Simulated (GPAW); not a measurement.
## How all numerical settings together moves the magnetism of FeBiO3

Aim: see how far moments and order energies of FeBiO3 move with all numerical settings together, and what each rung costs.

Main program and level: GPAW 26.7.0; RPBE with U = 4.5 eV on Fe d; plane waves with GPAW's PAW setups, scalar-relativistic.

## 1. Starting point

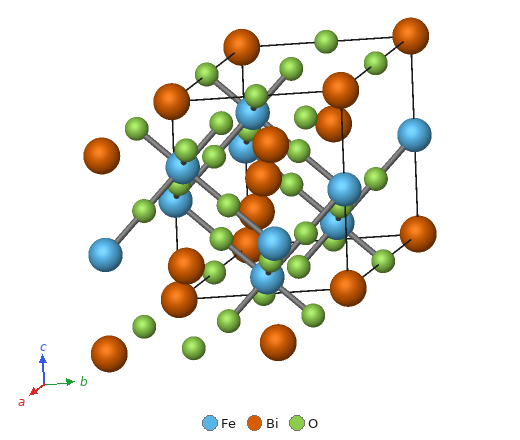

The starting structure, seen slightly off an axis (iron blue, bismuth orange, oxygen green). 2×1×1 cells are drawn. This picture shows the conventional cell, with its axes. Some periodic images of atoms are drawn too.

## 2. Rung 1 (280 eV, mesh 2×2×2), start ferro +

Several settings change at once from rung to rung, from a quick look to a careful run; the headings and inputs name them.

File order1.py:

```python
import json
import numpy as np
from ase import Atoms
from ase.parallel import paropen, parprint
from gpaw import GPAW

atoms = Atoms(['Fe', 'Bi', 'O', 'O', 'O'],
    cell=[[2.7847144, 1.60775561, 2.29756211],
         [-2.7847144, 1.60775561, 2.29756211],
         [0.0, -3.21551121, 2.29756211]],
    scaled_positions=[[0.5, 0.5, 0.5],
         [0.0, 0.0, 0.0],
         [0.0, 0.5, 0.5],
         [0.5, 0.0, 0.5],
         [0.5, 0.5, 0.0]],
    pbc=True,
    magmoms=[4.0, 0.0, 0.0, 0.0, 0.0])
atoms.calc = GPAW(mode={'name': 'pw', 'ecut': 280},
    xc='RPBE',
    kpts={'size': (2, 2, 2), 'gamma': True},
    occupations={'name': 'methfessel-paxton', 'width': 0.2},
    convergence={'density': 1e-05, 'energy': 1e-05},
    maxiter=200,
    eigensolver='davidson',
    setups={'Fe': ':d,4.5'},
    symmetry={'tolerance': 1e-4},
    txt='order1.txt')
e = atoms.get_potential_energy(force_consistent=True)
res = {'free_energy': e, 'energy_sigma0': atoms.get_potential_energy(), 'fermi_energy': atoms.calc.get_fermi_level()}
res['moments'] = atoms.get_magnetic_moments().tolist()
res['total'] = atoms.get_magnetic_moment()
parprint('site moments (muB):', np.round(res['moments'], 3))
parprint(f"total moment: {res['total']:.3f} muB")
parprint(f'free energy: {e:.6f} eV')
atoms.calc.write('order1.gpw')
with paropen('results.json', 'w') as f:
    json.dump(res, f)
```

The run is started by

```console
OMP_NUM_THREADS=1 mpirun -n 2 gpaw python order1.py > order1.log
```

Numbers of over 12 decimals in the logs are rounded to 6 here.

The program printed:

```text
site moments (muB): [ 3.984 -0.073  0.023  0.023  0.023]
total moment: 3.995 muB
free energy: -2.979791 eV

--- order1.txt ---
Input parameters:
  mode=PW(ecut=280),
  convergence={'density': 1e-05, 'energy': 1e-05},
  eigensolver=Davidson(niter=2),
  kpts=MonkhorstPack(size=(2, 2, 2), gamma=True),
  maxiter=200,
  occupations=Occupations(name='methfessel-paxton', width=0.2),
  setups={'Fe': ':d,4.5'},
  symmetry=Symmetry(tolerance=0.0001),
  xc=XC(name='RPBE')

Diagonalizing LCAO Hamiltonian
Converting LCAO to pw mode

           Fe

       O      O

           Bi

Atoms  # Å, Bohr magnetons
|   | symbol |         x |         y |        z |    initial magnetic moments |
|---|--------|-----------|-----------|----------|-----------------------------|
| 0 |     Fe |  0.000000 |  0.000000 | 3.446343 | ( 0.0000,  0.0000,  4.0000) |
| 1 |     Bi |  0.000000 |  0.000000 | 0.000000 | ( 0.0000,  0.0000,  0.0000) |
| 2 |      O | -1.392357 | -0.803878 | 2.297562 | ( 0.0000,  0.0000,  0.0000) |
| 3 |      O |  1.392357 | -0.803878 | 2.297562 | ( 0.0000,  0.0000,  0.0000) |
| 4 |      O |  0.000000 |  1.607756 | 2.297562 | ( 0.0000,  0.0000,  0.0000) |

Unit cell  # Å
| periodic |         x |         y |        z |  lengths |    angles |
|----------|-----------|-----------|----------|----------|-----------|
|      yes |  2.784714 |  1.607756 | 2.297562 | 3.952000 | 89.600000 |
|      yes | -2.784714 |  1.607756 | 2.297562 | 3.952000 | 89.600000 |
|      yes |  0.000000 | -3.215511 | 2.297562 | 3.952000 | 89.600000 |

Number of symmetries: 12

BZ-sampling:
  Number of BZ points: 8
  Number of IBZ points: 4

  Monkhorst-Pack size: [2, 2, 2]
  Monkhorst-Pack shift: [0.25, 0.25, 0.25]

Plane wave coefficients: 672
Cutoff: 280.0 eV

Spin-components: 2 (collinear spins)
Bands:           30
Projectors:      27
Spin-degeneracy: 1
Datatype:        complex128

Parallelization:
  kpt:    2
  domain: 1
  band:   1

Density:
  Valence electrons: 41.0
  Components: 2
  Grid points: [16 16 16]
  Charge: 0.0  # |e|

Potential:
  Grid points: [16 16 16]

[... setups left out ...]
Reference energy: -625617.890794  # eV

eigensolver:
  Davidson
  Converge bands: occupied
  niter=2

density mixing:
  MSR1-Mixer
  Pratt-step length: 0.05
  Maximum mixing coefficient: 0.75
  Old densities: 10
  SVD Regularization: 0.005
  Good broyden scale: 1.0
  Trust region scale: 1.0
  Backstep threshold: 4.0
  History deletion threshold: 6.0
  Fourier metric: weight=20.0, sigma=0.015

occupation numbers:
  Methfessel-Paxton:
    width: 0.2000  # eV
    order: 0

poisson solver:
  ecut: 2240.0  # eV

xc functional:
  name: RPBE with 2 nearest neighbor stencil

convergence criteria:
- Maximum integral of absolute [dens]ity change: 1e-05 electrons / valence electron
- Maximum [total energy] change in last 3 cyles: 1e-05 eV / valence electron
- Maximum integral of absolute [eigenst]ate change: 4e-08 eV^2 / valence electron
maximum number of iterations: 200

SCF iterations
|iter     |      energy | eigst |  dens |  magmom |
|---------|-------------|-------|-------|---------|
|iter:   1|       0s |   -4.689945 | -0.16 |       |  +4.0030|
|iter:   2|       0s |   -4.281230 | -1.64 | -0.85 |  +4.0339|
|iter:   3|       0s |   -3.073206 | -1.86 | -0.89 |  +4.0292|
|iter:   4|       0s |   -3.090249 | -2.10 | -1.28 |  +4.0006|
|iter:   5|       1s |   -2.959828 | -2.87 | -1.42 |  +3.9925|
|iter:   6|       1s |   -2.956024 | -3.68 | -1.92 |  +4.0136|
|iter:   7|       1s |   -2.954767 | -4.32 | -2.18 |  +4.0195|
|iter:   8|       1s |   -2.955362 | -5.04 | -2.64 |  +4.0025|
|iter:   9|       1s |   -2.955468 | -5.75 | -3.13 |  +3.9974|
|iter:  10|       2s |   -2.955688c| -5.89 | -3.40 |  +3.9941|
|iter:  11|       2s |   -2.956020 | -6.36 | -3.69 |  +3.9930|
|iter:  12|       2s |   -2.955924c| -7.17 | -3.56 |  +3.9937|
|iter:  13|       2s |   -2.955555 | -6.46 | -3.55 |  +3.9966|
|iter:  14|       2s |   -2.955420 | -6.77 | -3.73 |  +3.9976|
|iter:  15|       3s |   -2.955342c| -6.71 | -3.68 |  +3.9984|
|iter:  16|       3s |   -2.955325c| -7.03 | -3.80 |  +3.9975|
|iter:  17|       3s |   -2.955391c| -6.92 | -3.87 |  +3.9942|
|iter:  18|       3s |   -2.955348c| -7.17 | -4.07 |  +3.9955|
|iter:  19|       3s |   -2.955358c| -7.42c| -4.37 |  +3.9955|
|iter:  20|       4s |   -2.955369c| -7.64c| -4.40 |  +3.9945|
|iter:  21|       4s |   -2.955362c| -8.09c| -4.47 |  +3.9952|
|iter:  22|       4s |   -2.955364c| -9.31c| -5.09c|  +3.9950|

Converged in 22 steps
Energy contributions relative to reference atoms: (reference = -625617.890794)

Energy contributions:
  Kinetic:         -67.763809
  Coulomb:          87.941799
  Zero:              0.166966
  External:          0.000000
  Xc:              -23.275892
  Entropy:          -0.048854
  Spinorbit:         0.000000
  ----------------------------
  Free energy:      -2.979791
  Extrapolated:     -2.955364

dipole moment: (-0.000000, -0.000000, -47.042557)  # |e|*Ang

Total magnetic moment: (0.000000, 0.000000, 3.994975)

Local magnetic moments
|        x |        y |         z |
|----------|----------|-----------|
| 0.000000 | 0.000000 |  3.984348 |  # Fe   0
| 0.000000 | 0.000000 | -0.073339 |  # Bi   1
| 0.000000 | 0.000000 |  0.022585 |  # O    2
| 0.000000 | 0.000000 |  0.022585 |  # O    3
| 0.000000 | 0.000000 |  0.022585 |  # O    4

Fermi level: 8.515
Eigenvalues  # (at kpt = [0.000, 0.000, 0.000])
| band index |      eig [eV] | occ [0-1] |      eig [eV] | occ [0-1] |
|------------|---------------|-----------|---------------|-----------|
|          0 |       -15.298 |     1.000 |       -15.325 |     1.000 |
|        ... |               |           |               |           |
|         13 |         1.515 |     1.000 |         6.018 |     1.000 |
|         14 |         2.437 |     1.000 |         6.018 |     1.000 |
|         15 |         2.438 |     1.000 |         6.234 |     1.000 |
|         16 |         2.633 |     1.000 |         6.235 |     1.000 |
|         17 |         6.040 |     1.000 |         6.244 |     1.000 |
|         18 |         6.040 |     1.000 |         8.634 |     0.200 |
|         19 |         6.043 |     1.000 |         8.644 |     0.181 |
|         20 |         6.092 |     1.000 |         8.644 |     0.181 |
|         21 |         6.106 |     1.000 |         9.411 |     0.000 |
|         22 |         6.107 |     1.000 |         9.412 |     0.000 |
|         23 |        12.945 |     0.000 |        12.844 |     0.000 |
|         24 |        13.009 |     0.000 |        12.912 |     0.000 |
|         25 |        13.009 |     0.000 |        12.913 |     0.000 |
|         26 |        14.557 |     0.000 |        15.767 |     0.000 |
|         27 |        16.208 |     0.000 |        15.948 |     0.000 |
|        ... |               |           |               |           |
|         29 |        20.423 |     0.000 |        21.153 |     0.000 |

No gap
No difference between direct/indirect transitions
```

Run time: 8.4 s. Hardware: 2 MPI ranks of Arm Neoverse V2, shared host; peak memory 0.32 GiB.

Spin moment in the augmentation sphere by atom:

```
atom  spin moment in the augmentation sphere (μB)
 Fe1                                         3.98
 Bi2                                        -0.07
  O3                                         0.02
  O4                                         0.02
  O5                                         0.02
```

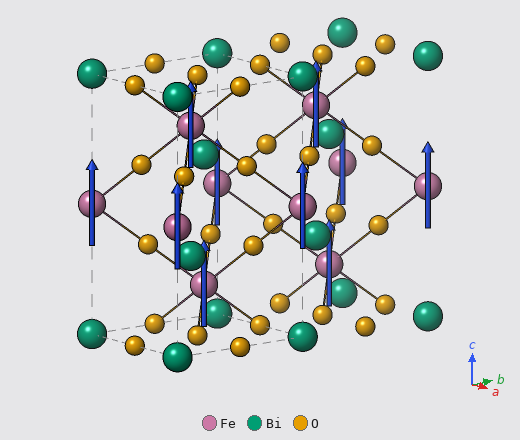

Spin moment in the augmentation sphere as arrows, the longest 3.98 μB. Up and down stand for the sign. Arrows give size and sign along the axis of quantisation, drawn up and down the page. 1×2×1 conventional cells are drawn. Some periodic images of atoms are drawn too.

Numbers from this step:

```
magnetization : 3.995 μB
final state   : ferromagnetic
```

After 22 cycles the largest moment stands at 3.98 μB.

## 3. Rung 2 (380 eV, mesh 4×4×4), start ferro +

order1.py is the script of step 2 with these lines changed:

```diff
@@ -17,6 +17,6 @@
     magmoms=[4.0, 0.0, 0.0, 0.0, 0.0])
-atoms.calc = GPAW(mode={'name': 'pw', 'ecut': 280},
+atoms.calc = GPAW(mode={'name': 'pw', 'ecut': 380},
     xc='RPBE',
-    kpts={'size': (2, 2, 2), 'gamma': True},
-    occupations={'name': 'methfessel-paxton', 'width': 0.2},
+    kpts={'size': (4, 4, 4), 'gamma': True},
+    occupations={'name': 'methfessel-paxton', 'width': 0.15},
     convergence={'density': 1e-05, 'energy': 1e-05},
```

The program printed:

```text
site moments (muB): [4.261 0.009 0.116 0.116 0.116]
total moment: 4.907 muB
free energy: -23.837874 eV

--- order1.txt ---
Input parameters:
  mode=PW(ecut=380),
  convergence={'density': 1e-05, 'energy': 1e-05},
  eigensolver=Davidson(niter=2),
  kpts=MonkhorstPack(size=(4, 4, 4), gamma=True),
  maxiter=200,
  occupations=Occupations(name='methfessel-paxton', width=0.15),
  setups={'Fe': ':d,4.5'},
  symmetry=Symmetry(tolerance=0.0001),
  xc=XC(name='RPBE')

Diagonalizing LCAO Hamiltonian
Converting LCAO to pw mode

           Fe

       O      O

           Bi

Atoms  # Å, Bohr magnetons
|   | symbol |         x |         y |        z |    initial magnetic moments |
|---|--------|-----------|-----------|----------|-----------------------------|
| 0 |     Fe |  0.000000 |  0.000000 | 3.446343 | ( 0.0000,  0.0000,  4.0000) |
| 1 |     Bi |  0.000000 |  0.000000 | 0.000000 | ( 0.0000,  0.0000,  0.0000) |
| 2 |      O | -1.392357 | -0.803878 | 2.297562 | ( 0.0000,  0.0000,  0.0000) |
| 3 |      O |  1.392357 | -0.803878 | 2.297562 | ( 0.0000,  0.0000,  0.0000) |
| 4 |      O |  0.000000 |  1.607756 | 2.297562 | ( 0.0000,  0.0000,  0.0000) |

Number of symmetries: 12

BZ-sampling:
  Number of BZ points: 64
  Number of IBZ points: 13

  Monkhorst-Pack size: [4, 4, 4]
  Monkhorst-Pack shift: [0.125, 0.125, 0.125]

Plane wave coefficients: 1064
Cutoff: 380.0 eV

Spin-components: 2 (collinear spins)
Bands:           30
Projectors:      27
Spin-degeneracy: 1
Datatype:        complex128

Parallelization:
  kpt:    2
  domain: 1
  band:   1

Density:
  Valence electrons: 41.0
  Components: 2
  Grid points: [18 18 18]
[...]
|iter:  13|       7s |  -23.834087c| -9.30c| -5.61c|  +4.9074|

Converged in 13 steps
Energy contributions relative to reference atoms: (reference = -625617.890794)

Energy contributions:
  Kinetic:          16.955822
  Coulomb:          -6.729991
  Zero:             -1.526212
  External:          0.000000
  Xc:              -32.529919
  Entropy:          -0.007574
  Spinorbit:         0.000000
  ----------------------------
  Free energy:     -23.837874
  Extrapolated:    -23.834087

dipole moment: (-0.000000, -0.000000, -46.412112)  # |e|*Ang

Total magnetic moment: (0.000000, 0.000000, 4.907362)

Local magnetic moments
|        x |        y |        z |
|----------|----------|----------|
| 0.000000 | 0.000000 | 4.260572 |  # Fe   0
| 0.000000 | 0.000000 | 0.008915 |  # Bi   1
| 0.000000 | 0.000000 | 0.116332 |  # O    2
| 0.000000 | 0.000000 | 0.116332 |  # O    3
| 0.000000 | 0.000000 | 0.116332 |  # O    4

Fermi level: 8.468
Eigenvalues  # (at kpt = [0.000, 0.000, 0.000])
| band index |      eig [eV] | occ [0-1] |      eig [eV] | occ [0-1] |
|------------|---------------|-----------|---------------|-----------|
|          0 |       -15.977 |     1.000 |       -15.972 |     1.000 |
|        ... |               |           |               |           |
|         13 |         1.561 |     1.000 |         6.034 |     1.000 |
|         14 |         2.467 |     1.000 |         6.068 |     1.000 |
|         15 |         2.467 |     1.000 |         6.267 |     1.000 |
|         16 |         2.487 |     1.000 |         6.312 |     1.000 |
[...]
|         25 |        12.603 |     0.000 |        12.704 |     0.000 |
|         26 |        15.167 |     0.000 |        16.049 |     0.000 |
|         27 |        15.980 |     0.000 |        16.049 |     0.000 |
|        ... |               |           |               |           |
|         29 |        20.315 |     0.000 |        21.251 |     0.000 |

No gap
No difference between direct/indirect transitions
```

Wall time 10 s (2 MPI ranks); peak memory 0.36 GiB; 21 s of CPU time.

Spin moment in the augmentation sphere by atom:

```
atom  spin moment in the augmentation sphere (μB)
 Fe1                                         4.26
 Bi2                                         0.01
  O3                                         0.12
  O4                                         0.12
  O5                                         0.12
```

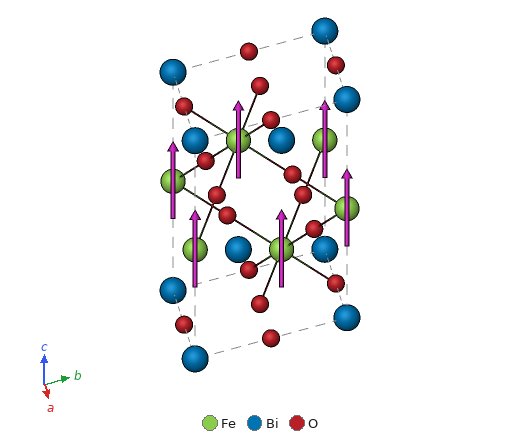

Spin moment in the augmentation sphere as arrows, the longest 4.26 μB. Up and down stand for the sign. Arrows give size and sign along the axis of quantisation, drawn up and down the page. Some periodic images of atoms are drawn too.

This step gave:

| Property | Result |
| --- | --- |
| magnetization | 4.907 μB |
| final state | ferromagnetic |

The largest moment moves by +0.28 μB from rung 1, at 1.4 times its CPU time.

## 4. Rung 3 (500 eV, mesh 6×6×6), start ferro +

order1.py is the script of step 3 with these lines changed:

```diff
@@ -17,6 +17,6 @@
     magmoms=[4.0, 0.0, 0.0, 0.0, 0.0])
-atoms.calc = GPAW(mode={'name': 'pw', 'ecut': 380},
+atoms.calc = GPAW(mode={'name': 'pw', 'ecut': 500},
     xc='RPBE',
-    kpts={'size': (4, 4, 4), 'gamma': True},
-    occupations={'name': 'methfessel-paxton', 'width': 0.15},
+    kpts={'size': (6, 6, 6), 'gamma': True},
+    occupations={'name': 'methfessel-paxton', 'width': 0.1},
     convergence={'density': 1e-05, 'energy': 1e-05},
```

The program printed:

```text
site moments (muB): [4.288 0.007 0.129 0.129 0.129]
total moment: 4.972 muB
free energy: -29.874898 eV

--- order1.txt ---
Input parameters:
  mode=PW(ecut=500),
  convergence={'density': 1e-05, 'energy': 1e-05},
  eigensolver=Davidson(niter=2),
  kpts=MonkhorstPack(size=(6, 6, 6), gamma=True),
  maxiter=200,
  occupations=Occupations(name='methfessel-paxton', width=0.1),
  setups={'Fe': ':d,4.5'},
[...]
|         16 |         2.457 |     1.000 |         6.302 |     1.000 |
[...]
|         25 |        12.488 |     0.000 |        12.592 |     0.000 |
|         26 |        15.355 |     0.000 |        15.994 |     0.000 |
|         27 |        15.929 |     0.000 |        15.994 |     0.000 |
|        ... |               |           |               |           |
|         29 |        20.295 |     0.000 |        21.225 |     0.000 |

No gap
No difference between direct/indirect transitions

[key lines of the parts left out:]
Free energy:     -29.874898
Converged in 13 steps
dipole moment: (-0.000000, -0.000000, -46.204444)  # |e|*Ang
Fermi level: 8.510
```

It took 28 s on 2 MPI ranks; peak memory 0.41 GiB; 55 s of CPU time.

Numbers from this step:

| Quantity | Value |
| --- | --- |
| magnetization | 4.972 μB |
| final state | ferromagnetic |
| largest moment | 4.288 μB |

The largest moment moves by +0.03 μB from rung 2, at 2.7 times its CPU time.

## 5. Rung 4 (700 eV, mesh 6×6×6), start ferro +

order1.py is the script of step 4 with these lines changed:

```diff
@@ -17,6 +17,6 @@
     magmoms=[4.0, 0.0, 0.0, 0.0, 0.0])
-atoms.calc = GPAW(mode={'name': 'pw', 'ecut': 500},
+atoms.calc = GPAW(mode={'name': 'pw', 'ecut': 700},
     xc='RPBE',
     kpts={'size': (6, 6, 6), 'gamma': True},
-    occupations={'name': 'methfessel-paxton', 'width': 0.1},
+    occupations={'name': 'methfessel-paxton', 'width': 0.05},
     convergence={'density': 1e-05, 'energy': 1e-05},
```

The program printed:

```text
site moments (muB): [4.29  0.007 0.129 0.129 0.129]
total moment: 4.972 muB
free energy: -31.115496 eV

--- order1.txt ---
Input parameters:
  mode=PW(ecut=700),
  convergence={'density': 1e-05, 'energy': 1e-05},
  eigensolver=Davidson(niter=2),
  kpts=MonkhorstPack(size=(6, 6, 6), gamma=True),
  maxiter=200,
  occupations=Occupations(name='methfessel-paxton', width=0.05),
  setups={'Fe': ':d,4.5'},
[...]
|         16 |         2.448 |     1.000 |         6.288 |     1.000 |
[...]
|         25 |        12.473 |     0.000 |        12.576 |     0.000 |
|         26 |        15.372 |     0.000 |        15.990 |     0.000 |
|         27 |        15.927 |     0.000 |        15.990 |     0.000 |
|        ... |               |           |               |           |
|         29 |        20.282 |     0.000 |        21.212 |     0.000 |

No gap
No difference between direct/indirect transitions

[key lines of the parts left out:]
Free energy:     -31.115496
Converged in 13 steps
dipole moment: (-0.000000, -0.000000, -46.151386)  # |e|*Ang
Fermi level: 8.479
```

Elapsed: 34 s, on 2 MPI ranks; peak memory 0.49 GiB.

This step gave:

- magnetization: 4.972 μB
- final state: ferromagnetic
- largest moment: 4.290 μB

The largest moment is that of rung 3, at 1.2 times its CPU time.

## 6. Side by side

Ladder, by row:

```
rung  cutoff (eV)   mesh  smearing (eV)  state from the first start  moment, first (μB)  CPU time (s)
   1          280  2x2x2            0.2               ferromagnetic               3.984         14.55
   2          380  4x4x4           0.15               ferromagnetic               4.261         20.53
   3          500  6x6x6            0.1               ferromagnetic               4.288         55.12
   4          700  6x6x6           0.05               ferromagnetic                4.29         68.44
```

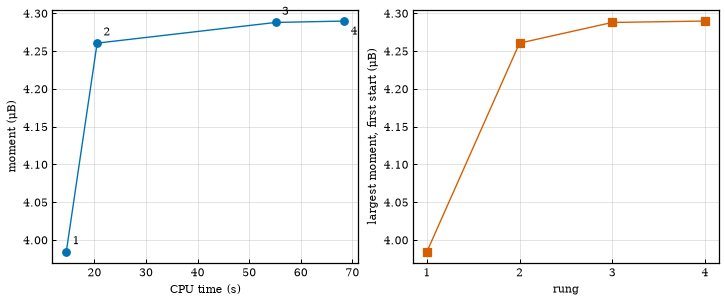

Result against cost, rungs numbered as in the table, and the moment by rung.

## 7. Summary of results

| Item | Value |
| --- | --- |
| range of the moment in the table, first start | 3.98 to 4.29 μB |
| range of CPU time | 15 s to 68 s |
| first rung from which all stay within 0.03 μB of the last | 2 |

From rung 2 on the result stays within 0.029 μB of the last rung, inside the margin of 0.03 μB set for it, at 30 % of the last rung's cost. Only the parallel start was run, so no other order was compared. The smearing is not Fermi–Dirac, so its width is no temperature.

[Logs and program files are shortened in this print: banners, set-up blocks, solver, clock and traceback lines can be left out without a mark of their own.]

[Logs are printed without paths, hosts, clocks, repeated set-up lines and the standing remarks that a program may print on its own settings, such as how far it seeks lower states.]

[Hosts, paths, dates, database ids (printed as entryN), source tags and the programs' standing remarks are cut or masked in the printed files.]

[Where a cell is said to come from a database of computed structures, the database is the Materials Project.]
